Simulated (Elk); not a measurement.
# GaN (F-43m): optical spectra by all-electron TDDFT kernels and BSE, part 2 of 2

Aim: the absorption spectrum of GaN (F-43m) from independent particles, RPA, two TDDFT kernels and the Bethe-Salpeter equation.

Elk 11.2.3 (patched build); PBE with a scissors shift, linear response and BSE, all-electron APW+lo. Known limits of the many-body steps: not at the basis limit; coarse k mesh; bindings not settled in the k mesh.

So far. Step 7 (Bootstrap kernel): ε(0) = 6.73, tallest peak 13.6 at 8.37 eV. Step 8 (Adiabatic LDA kernel): ε(0) = 5.99, tallest peak 12.3 at 8.47 eV.

## 10. BSE

Level of this step: Bethe-Salpeter equation on PBE with a scissors shift, all-electron APW+lo (Elk).

Light makes an electron and a hole together. The Bethe-Salpeter equation adds their screened attraction and their exchange, in a window of bands around the gap.

Contents of elk.in:

```
tasks
  185
  186
  187

xctype
  20

rgkmax
  8.5

gmaxvr
  18.0

lmaxapw
  10

lmaxo
  8

nxlo
  2

lorbcnd
  .true.

autolinengy
  .true.

tshift
  .false.

ngridk
  4 4 4

vkloff
  0.05 0.15 0.25

nempty
  10

swidth
  0.00551

scissor
  0.04399

gmaxrf
  2.5

wplot
  238 100 0
  0.0 0.4385

optcomp
  1 1
  2 2
  3 3

nvbse
  3

ncbse
  3

sppath
  './'

avec
  0.0000000000 4.2584989699 4.2584989699
  4.2584989699 0.0000000000 4.2584989699
  4.2584989699 4.2584989699 0.0000000000

atoms
  2
  'Ga.in'
  1
  0.0000000000 0.0000000000 0.0000000000
  'N.in'
  1
  0.7500000000 0.7500000000 0.7500000000
```

Command:

```console
$ OMP_NUM_THREADS=8 elk > log
```

Numbers of over 12 decimals in the logs are rounded to 6 here.

Output:

```text
┌─────────────────────────────────┐
│ Elk code version 11.2.3 started │
└─────────────────────────────────┘

Info(readinput): the functional depends on the density's gradient
 muffin-tin radial points multiplied by    2.00000
 (not where nrmtscf is given)

┌────────────────────┐
│ Current task : 185 │
└────────────────────┘
Info(checkmt): changed muffin-tin radius of species 1 (Ga) from   2.4000 to   2.0788
Info(checkmt): changed muffin-tin radius of species 2 (N) from   1.8000 to   1.5591

Info(writehmlbse): setting up BSE Hamiltonian matrix
Info(hmlxbse): 1 of 64 k-points
Info(hmlxbse): 2 of 64 k-points
[... further progress lines ...]

Info(writehmlbse): BSE Hamiltonian matrix written to HMLBSE.OUT

┌────────────────────┐
│ Current task : 186 │
└────────────────────┘
Info(writeevbse): diagonalising the BSE Hamiltonian matrix

Info(writeevbse):
 BSE eigenvectors and eigenvalues written to EVBSE.OUT
 BSE eigenvalues written to EIGVAL_BSE.OUT

┌────────────────────┐
│ Current task : 187 │
└────────────────────┘

Info(dielectric_bse):
 dielectric tensor written to EPSILON_BSE_ij.OUT
 for components
  i = 1, j = 1
  i = 2, j = 2
  i = 3, j = 3

┌──────────────────┐
│ Elk code stopped │
└──────────────────┘
```

Run time: 76 s. Hardware: 8 threads of Intel Xeon Platinum 8375C at 2.90GHz (Ice Lake), shared host; peak memory 0.16 GiB; 4.7 min of CPU time.

ε(0) = 6.52, tallest peak 11.3 at 7.77 eV; lowest state 2.790 eV.

The ε₂, BSE has structure finer than the step of the table below, so its rows give means over 0.5 eV, whole bins alone (the curve runs from 0 to 11.9 eV). Peaks (eV: height): 2.81: 10.2, 5.11: 8.07, 5.57: 10.7, 6.47: 10.7, 7.77: 11.3, 9.58: 7.90.

Broadening 0.15 eV; scissors 1.20 eV from TB09; shifted mesh; transition window only; mean of xx, yy and zz. Limits: finite bands, cutoff and mesh; coarse k mesh; exciton not shown settled in the k mesh. The ε₂, BSE by photon energy; means over each step:

| photon energy (eV) | ε₂, BSE |
| --- | --- |
| 0.5 | 0.0395 |
| 1.0 | 0.0916 |
| 1.5 | 0.186 |
| 2.0 | 0.462 |
| 2.5 | 3.07 |
| 3.0 | 5.91 |
| 3.5 | 1.22 |
| 4.0 | 0.776 |
| 4.5 | 2.60 |
| 5.0 | 7.47 |
| 5.5 | 8.81 |
| 6.0 | 6.14 |
| 6.5 | 9.75 |
| 7.0 | 6.88 |
| 7.5 | 6.59 |
| 8.0 | 9.71 |
| 8.5 | 4.38 |
| 9.0 | 4.04 |
| 9.5 | 6.92 |
| 10.0 | 4.56 |
| 10.5 | 2.63 |
| 11.0 | 2.93 |
| 11.5 | 3.46 |

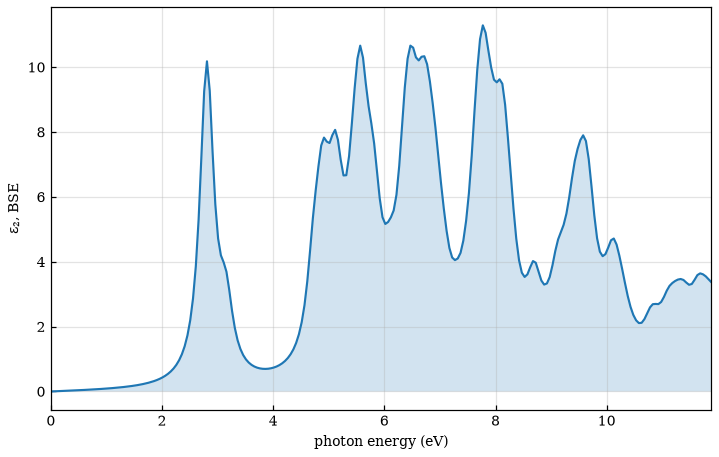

ε₂, BSE against photon energy.

## 11. BSE, triplet (no exchange term)

elk.in, as its differences from that of step 10:

```diff
@@ -65,2 +65,5 @@
 
+hxbse
+  .false.
+
 sppath
```

Command:

```console
$ OMP_NUM_THREADS=8 elk > log
```

Output:

```text
┌─────────────────────────────────┐
│ Elk code version 11.2.3 started │
└─────────────────────────────────┘

Info(readinput): the functional depends on the density's gradient
 muffin-tin radial points multiplied by    2.00000
 (not where nrmtscf is given)

┌────────────────────┐
│ Current task : 185 │
└────────────────────┘
Info(checkmt): changed muffin-tin radius of species 1 (Ga) from   2.4000 to   2.0788
Info(checkmt): changed muffin-tin radius of species 2 (N) from   1.8000 to   1.5591

Info(writehmlbse): setting up BSE Hamiltonian matrix
Info(hmldbse): 1 of 64 k-points
Info(hmldbse): 8 of 64 k-points
[... further progress lines ...]

Info(writehmlbse): BSE Hamiltonian matrix written to HMLBSE.OUT

┌────────────────────┐
│ Current task : 186 │
└────────────────────┘
Info(writeevbse): diagonalising the BSE Hamiltonian matrix

Info(writeevbse):
 BSE eigenvectors and eigenvalues written to EVBSE.OUT
 BSE eigenvalues written to EIGVAL_BSE.OUT

┌────────────────────┐
│ Current task : 187 │
└────────────────────┘

Info(dielectric_bse):
 dielectric tensor written to EPSILON_BSE_ij.OUT
 for components
  i = 1, j = 1
  i = 2, j = 2
  i = 3, j = 3

┌──────────────────┐
│ Elk code stopped │
└──────────────────┘
```

Wall time 45 s (8 threads); peak memory 0.16 GiB; 3.2 min of CPU time.

The lowest triplet lies at 2.738 eV; without spin-orbit coupling triplets are dark, so no spectrum is read.

## 12. BSE, no direct term

elk.in, as its differences from that of step 11:

```diff
@@ -65,3 +65,3 @@
 
-hxbse
+hdbse
   .false.
```

Command:

```console
$ OMP_NUM_THREADS=8 elk > log
```

Output:

```text
┌─────────────────────────────────┐
│ Elk code version 11.2.3 started │
└─────────────────────────────────┘

Info(readinput): the functional depends on the density's gradient
 muffin-tin radial points multiplied by    2.00000
 (not where nrmtscf is given)

┌────────────────────┐
│ Current task : 185 │
└────────────────────┘
Info(checkmt): changed muffin-tin radius of species 1 (Ga) from   2.4000 to   2.0788
Info(checkmt): changed muffin-tin radius of species 2 (N) from   1.8000 to   1.5591

Info(writehmlbse): setting up BSE Hamiltonian matrix
Info(hmlxbse): 1 of 64 k-points
Info(hmlxbse): 7 of 64 k-points
[... further progress lines ...]

Info(writehmlbse): BSE Hamiltonian matrix written to HMLBSE.OUT

┌────────────────────┐
│ Current task : 186 │
└────────────────────┘
Info(writeevbse): diagonalising the BSE Hamiltonian matrix

Info(writeevbse):
 BSE eigenvectors and eigenvalues written to EVBSE.OUT
 BSE eigenvalues written to EIGVAL_BSE.OUT

┌────────────────────┐
│ Current task : 187 │
└────────────────────┘

Info(dielectric_bse):
 dielectric tensor written to EPSILON_BSE_ij.OUT
 for components
  i = 1, j = 1
  i = 2, j = 2
  i = 3, j = 3

┌──────────────────┐
│ Elk code stopped │
└──────────────────┘
```

The job ended after 32 s (8 threads; peak memory 0.17 GiB).

ε(0) = 5.38, tallest peak 12.9 at 8.72 eV; lowest state 3.351 eV.

## 13. BSE, fewer transitions

elk.in, as its differences from that of step 12:

```diff
@@ -60,9 +60,6 @@
 nvbse
-  3
+  2
 
 ncbse
-  3
-
-hdbse
-  .false.
+  2
```

Command:

```console
$ OMP_NUM_THREADS=8 elk > log
```

Output:

```text
┌─────────────────────────────────┐
│ Elk code version 11.2.3 started │
└─────────────────────────────────┘

Info(readinput): the functional depends on the density's gradient
 muffin-tin radial points multiplied by    2.00000
 (not where nrmtscf is given)

┌────────────────────┐
│ Current task : 185 │
└────────────────────┘
Info(checkmt): changed muffin-tin radius of species 1 (Ga) from   2.4000 to   2.0788
Info(checkmt): changed muffin-tin radius of species 2 (N) from   1.8000 to   1.5591

Info(writehmlbse): setting up BSE Hamiltonian matrix
Info(hmlxbse): 1 of 64 k-points
Info(hmlxbse): 2 of 64 k-points
[... further progress lines ...]

Info(writehmlbse): BSE Hamiltonian matrix written to HMLBSE.OUT

┌────────────────────┐
│ Current task : 186 │
└────────────────────┘
Info(writeevbse): diagonalising the BSE Hamiltonian matrix

Info(writeevbse):
 BSE eigenvectors and eigenvalues written to EVBSE.OUT
 BSE eigenvalues written to EIGVAL_BSE.OUT

┌────────────────────┐
│ Current task : 187 │
└────────────────────┘

Info(dielectric_bse):
 dielectric tensor written to EPSILON_BSE_ij.OUT
 for components
  i = 1, j = 1
  i = 2, j = 2
  i = 3, j = 3

┌──────────────────┐
│ Elk code stopped │
└──────────────────┘
```

Elapsed: 74 s, on 8 threads; peak memory 0.17 GiB; 4.1 min of CPU time.

ε(0) = 5.77, tallest peak 10.8 at 7.77 eV; lowest state 2.791 eV.

## 14. BSE, beyond Tamm-Dancoff

elk.in, as its differences from that of step 13:

```diff
@@ -60,6 +60,9 @@
 nvbse
-  2
+  3
 
 ncbse
-  2
+  3
+
+bsefull
+  .true.
```

Command:

```console
$ OMP_NUM_THREADS=8 elk > log
```

Output:

```text
┌─────────────────────────────────┐
│ Elk code version 11.2.3 started │
└─────────────────────────────────┘

Info(readinput): the functional depends on the density's gradient
 muffin-tin radial points multiplied by    2.00000
 (not where nrmtscf is given)

┌────────────────────┐
│ Current task : 185 │
└────────────────────┘
Info(checkmt): changed muffin-tin radius of species 1 (Ga) from   2.4000 to   2.0788
Info(checkmt): changed muffin-tin radius of species 2 (N) from   1.8000 to   1.5591

Info(writehmlbse): setting up BSE Hamiltonian matrix
Info(hmlxbse): 1 of 64 k-points
Info(hmlxbse): 8 of 64 k-points
[... further progress lines ...]

Info(writehmlbse): BSE Hamiltonian matrix written to HMLBSE.OUT

┌────────────────────┐
│ Current task : 186 │
└────────────────────┘
Info(writeevbse): diagonalising the BSE Hamiltonian matrix

Info(writeevbse):
 BSE eigenvectors and eigenvalues written to EVBSE.OUT
 BSE eigenvalues written to EIGVAL_BSE.OUT

┌────────────────────┐
│ Current task : 187 │
└────────────────────┘

Info(dielectric_bse):
 dielectric tensor written to EPSILON_BSE_ij.OUT
 for components
  i = 1, j = 1
  i = 2, j = 2
  i = 3, j = 3

┌──────────────────┐
│ Elk code stopped │
└──────────────────┘
```

It took 95 s on 8 threads; peak memory 0.19 GiB.

ε(0) = 6.52, tallest peak 11.3 at 7.77 eV; lowest state 2.788 eV.

## 15. BSE, no conduction bands

elk.in, as its differences from that of step 14:

```diff
@@ -63,6 +63,3 @@
 ncbse
-  3
-
-bsefull
-  .true.
+  0
```

Command:

```console
$ OMP_NUM_THREADS=8 elk > log
```

Output:

```text
┌─────────────────────────────────┐
│ Elk code version 11.2.3 started │
└─────────────────────────────────┘

Info(readinput): the functional depends on the density's gradient
 muffin-tin radial points multiplied by    2.00000
 (not where nrmtscf is given)

┌────────────────────┐
│ Current task : 185 │
└────────────────────┘
Info(checkmt): changed muffin-tin radius of species 1 (Ga) from   2.4000 to   2.0788
Info(checkmt): changed muffin-tin radius of species 2 (N) from   1.8000 to   1.5591

Error(genidxbse): invalid number of valence or conduction transition states : 3 0
```

It took 0.7 s on 8 threads; peak memory 0.08 GiB.

The run stopped with an error after 0.7 s.

The program's words: Error(genidxbse): invalid number of valence or conduction transition states : 3 0

The fault put into this input: no conduction bands.

## 16. The spectra together

All on the shifted 4×4×4 mesh, broadened by 0.15 eV. Times are wall times on 8 threads of Intel Xeon Platinum 8375C at 2.90GHz (Ice Lake), shared host, good to a factor of about two. BSE times leave out the screening step.

```
                          level  ε(0)  tallest peak (eV)  height  lowest state (eV)  binding (eV)   time
          independent particles  6.11               8.47    13.2                  -             -  3.5 s
          RPA with local fields  5.93               8.47    12.0                  -             -  5.7 s
               bootstrap kernel  6.73               8.37    13.6                  -             -  5.4 s
           adiabatic LDA kernel  5.99               8.47    12.3                  -             -    7 s
                            BSE  6.52               7.77    11.3              2.790         0.531   76 s
BSE, triplet (no exchange term)     -                  -       -              2.738         0.582   45 s
            BSE, no direct term  5.38               8.72    12.9              3.351        -0.030   32 s
         BSE, fewer transitions  5.77               7.77    10.8              2.791         0.530   74 s
       BSE, beyond Tamm-Dancoff  6.52               7.77    11.3              2.788         0.533   95 s
```

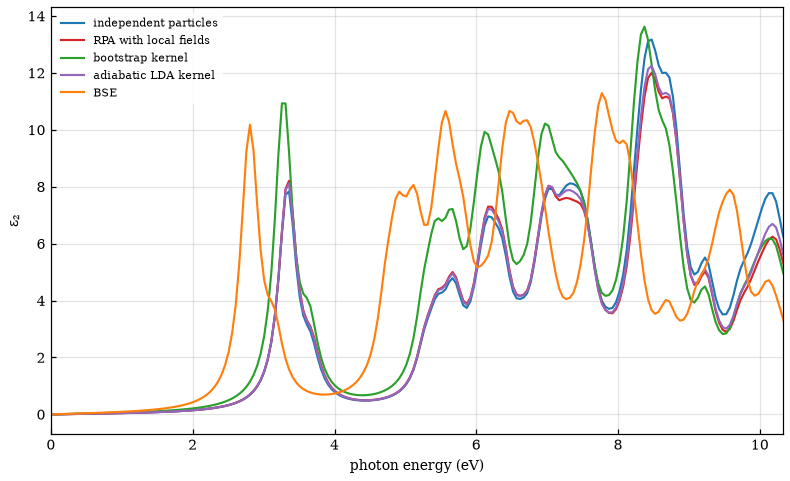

ε₂ at each level.

## 17. Results

| Item | Value |
| --- | --- |
| PBE gap | 1.73 eV |
| TB09 gap | 2.93 eV (loop not fully converged; the shift rests on it) |
| lowest exciton, BSE | 2.79 eV (not settled in the k mesh) |
| kernel nearest to BSE | bootstrap kernel |

**Reading.** Judged by the weight under ε₂ up to 1 eV above the direct gap, bootstrap kernel comes nearest to BSE (102 % of it); the others hold 75 % (RPA with local fields), 74 % (adiabatic LDA kernel) and 72 % (independent particles). BSE puts the lowest exciton at 2.79 eV, 0.53 eV under the least direct gap on this mesh; one mesh cell's Coulomb term is 0.61 eV, so the binding is not shown settled. Local fields lower ε(0) from 6.11 to 5.93. BSE gives 6.52 from its narrow window of bands, against 5.38 without the direct term. No kernel puts its tallest peak under the direct gap; smaller peaks under it are not judged by this test. The variant «triplet (no exchange term)» moves the lowest state by −0.051 eV. The variant «no direct term» moves the lowest state by +0.561 eV. The variant «fewer transitions» moves the lowest state by +0.001 eV. The variant «beyond Tamm-Dancoff» moves the lowest state by −0.002 eV. The mesh is coarse, so peak shapes are jagged and only trends between levels carry over. The shifted mesh breaks the symmetry, so axes that should agree can differ.

[Paths, hosts, dates, memory and timing lines, banners, echoed tables and standing remarks are left out of the program output.]

[Logs are printed without paths, hosts, clocks, repeated set-up lines and the standing remarks that a program may print on its own settings, such as how far it seeks lower states.]

[Runs of the session that timed out or met a known fault of the program may be left out.]

[Hosts, paths, dates, database ids (printed as entryN), source tags and the programs' standing remarks are cut or masked in the printed files.]
